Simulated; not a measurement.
# Neighbours in CrSiTe₃, shell by shell

CrSiTe₃ (space group R3̄, No. 148); a = 6.699 Å and c = 19.788 Å. The picture shows the structure after relaxing cell and atoms with LDA.

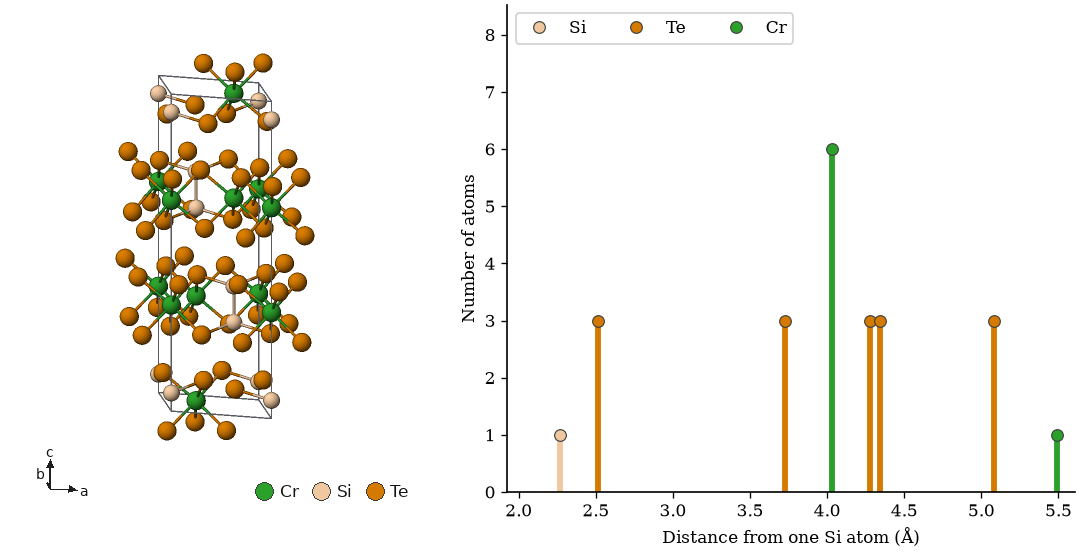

Counting outward from one Si, the atoms come in shells: 1 Si at 2.27 Å, 3 Te at 2.51 Å, 3 Te at 3.72 Å and 6 Cr at 4.03 Å. These are the distances at which a pair distribution function of the crystal peaks. The nearest atoms are Si themselves.

| distance (Å) | element | atoms |
| --- | --- | --- |
| 2.266 | Si | 1 |
| 2.514 | Te | 3 |
| 3.723 | Te | 3 |
| 4.030 | Cr | 6 |
| 4.275 | Te | 3 |
| 4.345 | Te | 3 |
| 5.082 | Te | 3 |
| 5.490 | Cr | 1 |

Measured cost: 4 min on 8 threads of Arm Neoverse V2, shared host (cell relaxation, LDA, spin-polarised, CrSiTe3, 10 atoms, k-mesh 6×6×6, cutoff 420 eV).
